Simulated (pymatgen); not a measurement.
# What a change of the lattice constants does to the lines of MgMn₂O₄

MgMn₂O₄ (space group Cmcm, No. 63), with a = 2.997 Å, b = 9.909 Å and c = 9.578 Å (computed by DFT). Kinematic patterns for X-rays of 0.5 Å, computed for this cell and for copies with all axes scaled by −1.0 % and +2.0 %.

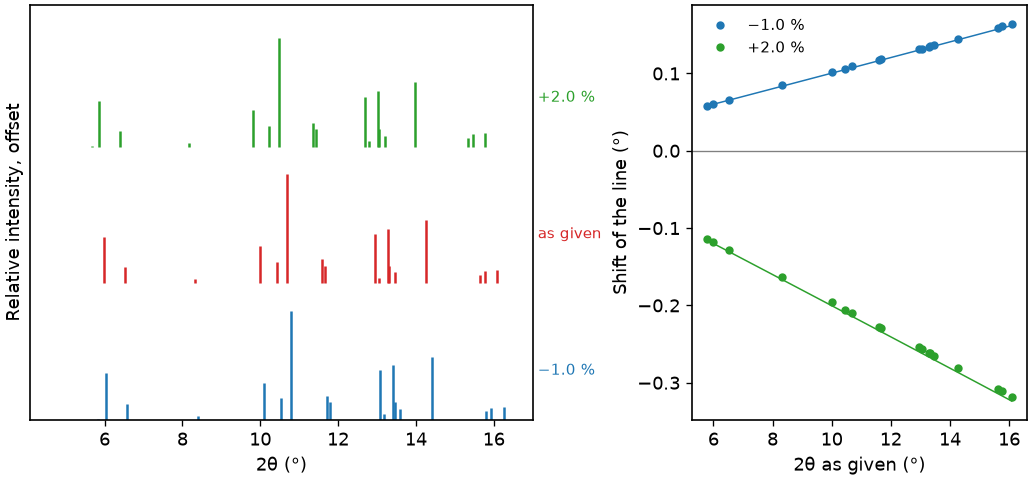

When every axis grows by 2.0 %, (020) at 5.79° moves by −0.11° and (025) at 16.09° by −0.32°. Differentiating Bragg's law gives Δ(2θ) = −2 tan θ · Δd/d (the curves on the right), so the same strain shifts lines at high angles most. That's why lattice constants are best taken from them. Whether MgMn₂O₄ takes this structure at room conditions isn't tested here.

What the underlying runs cost (pymatgen, X-ray powder pattern, MgMn2O4): 2 runs, 1.2 to 1.3 s each, on 1 thread of Arm Neoverse V2, shared host.
